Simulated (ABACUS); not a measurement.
**Run report: I, band-structure run**

- system: I (1 atom in the cell)
- method: Kohn-Sham DFT of a periodic cell, AM05, unnamed-code NC PBE, no spin polarisation (ABACUS 3.10.1)

The structure derives from a Materials Project entry. It belongs to a series of runs on one base structure; here: bands on the converged density.

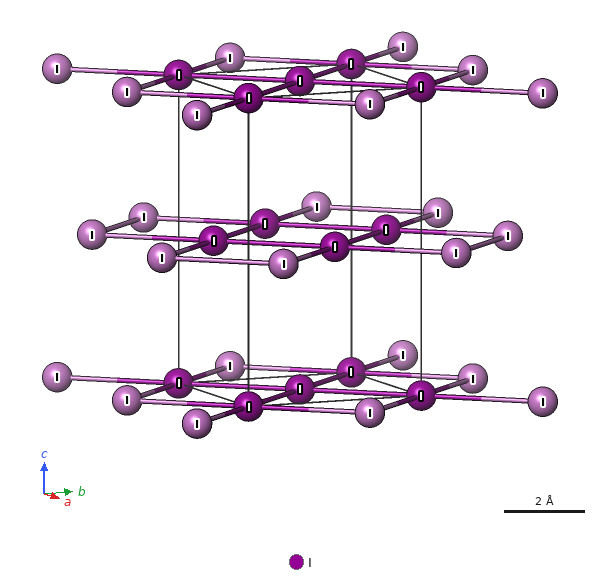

**Figure 1.** The structure as given in the input (ball-and-stick view of the cell 4 times as large as that of the calculation, set on its symmetry axes, seen slightly off an axis; neighbours outside the cell are drawn fainter). Near neighbours in the crystal (not all of them lie inside the picture): I has 4 I at 3.23 Å.

Input file:
```
INPUT_PARAMETERS
suffix              I
calculation         nscf
basis_type          pw
pseudo_dir          ./
symmetry            -1
dft_functional      GGA_X_AM05+GGA_C_AM05
ecutwfc             71.0
pseudo_rcut         10
nspin               1
nbands              14
ks_solver           dav
smearing_method     fd
smearing_sigma      0.00367493
scf_thr             1e-08
scf_nmax            100
mixing_type         broyden
mixing_beta         0.7
init_chg            file
pw_diag_thr         1e-07
out_band            1
kpar                4
```

File STRU:
```
ATOMIC_SPECIES
I 126.9045 I.upf

LATTICE_CONSTANT
1.8897261246

LATTICE_VECTORS
0.0000000000 2.3656004428 3.9098401324
2.1922454667 0.0000000000 3.9098401324
2.1922454667 2.3656004428 0.0000000000

ATOMIC_POSITIONS
Direct

I
0.0
1
0.0000000000 0.0000000000 0.0000000000 1 1 1
```

File KPT:
```
K_POINTS
18
Line
0.00000000 0.00000000 0.00000000 10 // G
0.50000000 0.00000000 0.50000000 10 // Y
0.50000000 0.11389424 0.61389424 10 // C
0.05041614 0.50000000 0.55041614 10 // D
0.00000000 0.50000000 0.50000000 10 // X
0.00000000 0.00000000 0.00000000 10 // G
0.50000000 0.50000000 0.00000000 10 // Z
0.94958386 0.50000000 0.44958386 10 // D1
0.86227752 0.36227752 0.50000000 10 // H
0.50000000 0.11389424 0.61389424 1 // C
0.50000000 0.88610576 0.38610576 10 // C1
0.50000000 0.50000000 0.00000000 1 // Z
0.00000000 0.50000000 0.50000000 10 // X
0.13772248 0.63772248 0.50000000 1 // H1
0.86227752 0.36227752 0.50000000 10 // H
0.50000000 0.00000000 0.50000000 1 // Y
0.50000000 0.50000000 0.50000000 10 // L
0.00000000 0.00000000 0.00000000 1 // G
```

Launch command:
```bash
OMP_NUM_THREADS=1 mpirun -np 4 abacus > log
```

Output:
```
ABACUS v3.10.1

               Atomic-orbital Based Ab-initio Computation at UStc

 ------------------------------------------------------------------------------------

 READING GENERAL INFORMATION
                           global_out_dir = OUT.I/
                           global_in_card = INPUT
                               pseudo_dir = ./
                              orbital_dir =
                                    DSIZE = 4
                                    GSIZE = 1

 READING UNITCELL INFORMATION
                                    ntype = 1
                  lattice constant (Bohr) = 1.88973
              lattice constant (Angstrom) = 1

 READING ATOM TYPE 1
                               atom label = I
                      L=0, number of zeta = 1
                      L=1, number of zeta = 1
                      L=2, number of zeta = 1
             number of atom for this type = 1

                        TOTAL ATOM NUMBER = 1
DIRECT COORDINATES
    atom                   x                   y                   z     mag                  vx                  vy                  vz
taud_I1            0.0000000000        0.0000000000        0.0000000000  0.0000        0.0000000000        0.0000000000        0.0000000000

                          Volume (Bohr^3) = 273.663
                             Volume (A^3) = 40.5526

 Lattice vectors: (Cartesian coordinate: in unit of a_0)
                   +0             +2.3656            +3.90984
             +2.19225                  +0            +3.90984
             +2.19225             +2.3656                  +0
 Reciprocal vectors: (Cartesian coordinate: in unit of 2 pi/a_0)
            -0.228077           +0.211363           +0.127882
            +0.228077           -0.211363           +0.127882
            +0.228077           +0.211363           -0.127882
 The esolver type has been set to : ksdft_pw

                PAO radial cut off (Bohr) = 10

 Read in pseudopotential file is I.upf
                     pseudopotential type = NC
          exchange-correlation functional = PBE
                 nonlocal core correction = 1
                        valence electrons = 7
                                     lmax = 3
                           number of zeta = 2
                     number of projectors = 8
                           L of projector = 0
                           L of projector = 0
                           L of projector = 1
                           L of projector = 1
                           L of projector = 2
                           L of projector = 2
                           L of projector = 3
                           L of projector = 3
 XC functional updated to : GGA_X_AM05+GGA_C_AM05
          exchange-correlation functional = GGA_X_AM05+GGA_C_AM05
     initial pseudo atomic orbital number = 4

 SETUP THE ELECTRONS NUMBER
             electron number of element I = 7
       total electron number of element I = 7
            AUTOSET number of electrons:  = 7
                           occupied bands = 4
                                   NBANDS = 14
                                   NLOCAL = 9

 SETUP THE PLANE WAVE BASIS
 energy cutoff for charge/potential (unit:Ry) = 284
            fft grid for charge/potential = [ 48, 45, 36 ]
                        fft grid division = [ 1, 1, 1 ]
        big fft grid for charge/potential = [ 48, 45, 36 ]
                                     nbxx = 77760
                                     nrxx = 77760

 SETUP PLANE WAVES FOR CHARGE/POTENTIAL
                    number of plane waves = 22087
                         number of sticks = 1099

 PARALLEL PW FOR CHARGE/POTENTIAL
     PROC   COLUMNS(POT)             PW
        1           1099          22087
 --------------- sum -------------------
        1           1099          22087
                            number of |g| = 3003
                                  max |g| = 25.681
                                  min |g| = 0

----------- Double Check Mixing Parameters Begin ------------
mixing_type: broyden
mixing_beta: 0.7
mixing_gg0: 1
mixing_gg0_min: 0.1
mixing_ndim: 8
----------- Double Check Mixing Parameters End ------------

 SETUP K-POINTS
                                    nspin = 1
                                   nkstot = 135
K-POINTS DIRECT COORDINATES
 KPOINTS    DIRECT_X    DIRECT_Y    DIRECT_Z  WEIGHT
       1  0.00000000  0.00000000  0.00000000  1.0000
       2  0.05000000  0.00000000  0.05000000  1.0000
       3  0.10000000  0.00000000  0.10000000  1.0000
       4  0.15000000  0.00000000  0.15000000  1.0000
       5  0.20000000  0.00000000  0.20000000  1.0000
       6  0.25000000  0.00000000  0.25000000  1.0000
       7  0.30000000  0.00000000  0.30000000  1.0000
       8  0.35000000  0.00000000  0.35000000  1.0000
       9  0.40000000  0.00000000  0.40000000  1.0000
      10  0.45000000  0.00000000  0.45000000  1.0000
      11  0.50000000  0.00000000  0.50000000  1.0000
      12  0.50000000  0.01138942  0.51138942  1.0000
      13  0.50000000  0.02277885  0.52277885  1.0000
      14  0.50000000  0.03416827  0.53416827  1.0000
      15  0.50000000  0.04555770  0.54555770  1.0000
      16  0.50000000  0.05694712  0.55694712  1.0000
      17  0.50000000  0.06833654  0.56833654  1.0000
      18  0.50000000  0.07972597  0.57972597  1.0000
      19  0.50000000  0.09111539  0.59111539  1.0000
      20  0.50000000  0.10250482  0.60250482  1.0000
      21  0.50000000  0.11389424  0.61389424  1.0000
      22  0.45504161  0.15250482  0.60754643  1.0000
      23  0.41008323  0.19111539  0.60119862  1.0000
      24  0.36512484  0.22972597  0.59485081  1.0000
      25  0.32016646  0.26833654  0.58850300  1.0000
      26  0.27520807  0.30694712  0.58215519  1.0000
      27  0.23024968  0.34555770  0.57580738  1.0000
      28  0.18529130  0.38416827  0.56945957  1.0000
      29  0.14033291  0.42277885  0.56311176  1.0000
      30  0.09537453  0.46138942  0.55676395  1.0000
[... 105 further k points ...]

           k-point number in this process = 34
       minimum distributed K point number = 33

[... K-POINTS CARTESIAN COORDINATES: 34 rows ...]

[... K-POINTS DIRECT COORDINATES: 34 rows ...]

 SETUP PLANE WAVES FOR WAVE FUNCTIONS
     energy cutoff for wavefunc (unit:Ry) = 71
              fft grid for wave functions = [ 48, 45, 36 ]
                    number of plane waves = 3561
                         number of sticks = 323

 PARALLEL PW FOR WAVE FUNCTIONS
     PROC   COLUMNS(POT)             PW
        1            323           3561
 --------------- sum -------------------
        1            323           3561

 SETUP NONLOCAL PSEUDOPOTENTIALS IN PLANE WAVE BASIS
 I non-local projectors:
 projector 1 L=0
 projector 2 L=0
 projector 3 L=1
 projector 4 L=1
 projector 5 L=2
 projector 6 L=2
 projector 7 L=3
 projector 8 L=3
      TOTAL NUMBER OF NONLOCAL PROJECTORS = 32

 Init Non-Local PseudoPotential table :
 Init Non-Local-Pseudopotential done.

                                     npwx = 2779

 Make real space PAO into reciprocal space.
       max mesh points in Pseudopotential = 1001
     dq(describe PAO in reciprocal space) = 0.01
                                    max q = 1015

 number of pseudo atomic orbitals for I is 2
WARNING: norm of atomic wavefunction # 2 of atomic type I is 0.999992, renormalized

 -------------------------------------------
 NONSELF-CONSISTENT
 -------------------------------------------
                                 init_chg = file
 try to read charge from file
 Read in the charge density: OUT.I//I-CHARGE-DENSITY.restart

 PW ALGORITHM --------------- ION=   1  ELEC=   1--------------------------------
 k(1/135) Iter steps (avg)=20 threshold=1e-07
 k(2/135) Iter steps (avg)=23 threshold=1e-07
 k(3/135) Iter steps (avg)=31 threshold=1e-07
 k(4/135) Iter steps (avg)=29 threshold=1e-07
 k(5/135) Iter steps (avg)=19 threshold=1e-07
 k(6/135) Iter steps (avg)=27 threshold=1e-07
 k(7/135) Iter steps (avg)=37 threshold=1e-07
 k(8/135) Iter steps (avg)=27 threshold=1e-07
 k(9/135) Iter steps (avg)=23 threshold=1e-07
 k(10/135) Iter steps (avg)=21 threshold=1e-07
 k(11/135) Iter steps (avg)=22 threshold=1e-07
 k(12/135) Iter steps (avg)=21 threshold=1e-07
 k(13/135) Iter steps (avg)=23 threshold=1e-07
 k(14/135) Iter steps (avg)=21 threshold=1e-07
 k(15/135) Iter steps (avg)=20 threshold=1e-07
 k(16/135) Iter steps (avg)=21 threshold=1e-07
 k(17/135) Iter steps (avg)=21 threshold=1e-07
 k(18/135) Iter steps (avg)=21 threshold=1e-07
 k(19/135) Iter steps (avg)=21 threshold=1e-07
 k(20/135) Iter steps (avg)=21 threshold=1e-07
 k(21/135) Iter steps (avg)=22 threshold=1e-07
 k(22/135) Iter steps (avg)=26 threshold=1e-07
 k(23/135) Iter steps (avg)=20 threshold=1e-07
 k(24/135) Iter steps (avg)=26 threshold=1e-07
 k(25/135) Iter steps (avg)=30 threshold=1e-07
 k(26/135) Iter steps (avg)=43 threshold=1e-07
 k(27/135) Iter steps (avg)=36 threshold=1e-07
 k(28/135) Iter steps (avg)=26 threshold=1e-07
 k(29/135) Iter steps (avg)=21 threshold=1e-07
 k(30/135) Iter steps (avg)=20 threshold=1e-07
 k(31/135) Iter steps (avg)=27 threshold=1e-07
 k(32/135) Iter steps (avg)=25 threshold=1e-07
 k(33/135) Iter steps (avg)=28 threshold=1e-07
 k(34/135) Iter steps (avg)=30 threshold=1e-07
[... levels at 34 k points of this process ...]

 Density error is 0.00000000000
                          Error Threshold = 1.00000000000e-07
----------------------------------------------------------
     Energy           Rydberg                 eV
----------------------------------------------------------
 E_KohnSham     -25.7782058957       -350.7304843986
 E_KS(sigma->0) -25.7778669450       -350.7258727375
 E_Harris       -25.7782058957       -350.7304843986
 E_band         -0.7326997452        -9.9688914576
 E_one_elec     0.8842562324         12.0309232523
 E_Hartree      2.3300266893         31.7016394662
 E_xc           -7.7887480452        -105.9713537007
 E_Ewald        -21.2030628707       -288.4824700941
 E_entropy(-TS) -0.0006779014        -0.0092233223
 E_descf        0.0000000000         0.0000000000
 E_exx          0.0000000000         0.0000000000
 E_Fermi        0.2575592750         3.5042737121
----------------------------------------------------------

 charge density convergence is achieved
 final etot is -350.73048440 eV
 EFERMI = 3.5042737121 eV

 STATE ENERGY(eV) AND OCCUPATIONS    NSPIN == 1
 1/34 kpoint (Cartesian) = 0.0000 0.0000 0.0000 (2779 pws)
       1       -9.90959      0.0148148
       2        2.04131      0.0148148
       3        4.74441    2.50633e-13
       4        5.03625    7.31291e-16
       5        8.48988    7.34920e-46
       6        11.4864    6.90242e-72
       7        12.1820    6.26835e-78
       8        16.2557        0.00000
       9        16.2807        0.00000
      10        16.6042        0.00000
      11        17.0098        0.00000
      12        20.8367        0.00000
      13        22.0690        0.00000
      14        23.7478        0.00000

 2/34 kpoint (Cartesian) = 0.0000 0.021136 0.0000 (2776 pws)
       1       -9.86081      0.0148148
       2        2.07717      0.0148148
       3        4.53655    1.60111e-11
       4        4.80437    7.55413e-14
       5        8.58111    1.18526e-46
       6        11.8067    1.13902e-74
       7        12.4786    1.66285e-80
       8        15.2912        0.00000
       9        15.4560        0.00000
      10        17.7039        0.00000
      11        17.9394        0.00000
      12        19.3889        0.00000
      13        23.3793        0.00000
      14        23.8141        0.00000

 3/34 kpoint (Cartesian) = 0.0000 0.042273 0.0000 (2760 pws)
       1       -9.71598      0.0148148
       2        2.18184      0.0148148
       3        4.01228    5.73079e-07
       4        4.22283    8.49872e-09
       5        8.81728    1.05307e-48
       6        12.6674    3.81178e-82
       7        13.2598    2.72662e-87
       8        14.3215        0.00000
       9        14.4593        0.00000
      10        17.5287        0.00000
      11        19.0775        0.00000
      12        19.2476        0.00000
      13        24.0087        0.00000
      14        24.7342        0.00000

 4/34 kpoint (Cartesian) = 0.0000 0.063409 0.0000 (2760 pws)
       1       -9.47987      0.0148148
       2        2.34652      0.0148148
       3        3.34640      0.0142104
       4        3.47870     0.00926145
       5        9.15502    1.22721e-51
       6        13.5136        0.00000
       7        13.5599        0.00000
       8        13.8900        0.00000
       9        14.0860        0.00000
      10        16.0719        0.00000
      11        20.5514        0.00000
      12        20.6546        0.00000
      13        23.8864        0.00000
      14        24.3129        0.00000

 5/34 kpoint (Cartesian) = 0.0000 0.084545 0.0000 (2768 pws)
       1       -9.16136      0.0148148
       2        2.55626      0.0148148
       3        2.66245      0.0148148
       4        2.69168      0.0148148
       5        9.57122    2.97735e-55
       6        12.7735    4.55940e-83
       7        12.8887    4.55627e-84
       8        13.4264    9.73159e-89
       9        15.3448        0.00000
      10        16.5050        0.00000
      11        22.0724        0.00000
      12        22.1236        0.00000
      13        22.2728        0.00000
      14        24.0363        0.00000

 6/34 kpoint (Cartesian) = 0.0000 0.10568 0.0000 (2772 pws)
       1       -8.77497      0.0148148
       2        1.92193      0.0148148
       3        2.02842      0.0148148
       4        2.79024      0.0148148
       5        9.98696    7.29153e-59
       6        12.1048    2.93118e-77
       7        12.1728    7.53047e-78
       8        12.4678    2.06452e-80
       9        16.9524        0.00000
      10        17.9363        0.00000
      11        20.6233        0.00000
      12        22.7063        0.00000
      13        23.5685        0.00000
      14        23.6134        0.00000

[... levels at 28 further k points ...]

 --------------------------------------------
 !FINAL_ETOT_IS -350.7304843986067 eV
 --------------------------------------------

 Output bands in file: OUT.I/BANDS_1.dat
```

Standard output:
```
ABACUS v3.10.1

               Atomic-orbital Based Ab-initio Computation at UStc

 dft_functional readin is: GGA_X_AM05+GGA_C_AM05
 dft_functional in pseudopot file is: PBE
 Please make sure this is what you need
 UNIFORM GRID DIM        : 48 * 45 * 36
 UNIFORM GRID DIM(BIG)   : 48 * 45 * 36
func,idGGA_X_AM05 120
func,idGGA_C_AM05 135
 ---------------------------------------------------------
 ---------------------------------------------------------
 SPIN    KPOINTS         PROCESSORS  THREADS
 1       135             4           4
 ---------------------------------------------------------
 Use plane wave basis
 ---------------------------------------------------------
 ELEMENT NATOM       XC
 I       1
 ---------------------------------------------------------
 Initial plane wave basis and FFT box
 ---------------------------------------------------------
 -------------------------------------------
 NONSELF-CONSISTENT :
 -------------------------------------------
 START CHARGE      : file
 ITER       ETOT/eV          EDIFF/eV         DRHO     TIME/s
 DA1     -3.50730484e+02   0.00000000e+00   0.0000e+00  10.41
```

Key numbers:

| quantity | value |
| --- | --- |
| outcome | converged |
| space group (tolerance 0.01 Å) | Fmmm (69) |
| electrons treated | 7 |
| Fermi energy of the self-consistent step | 3.871 eV |
| hardware | 4 threads of Intel Xeon @ 2.90GHz (Ice Lake), 16 GiB of memory available, shared host |
| wall time | 11 s (CPU time 44 s) |
| peak memory | 0.4 GiB |

Notes:

The cell holds an odd number of electrons but the run has no spin polarisation, so it comes out as a metal.
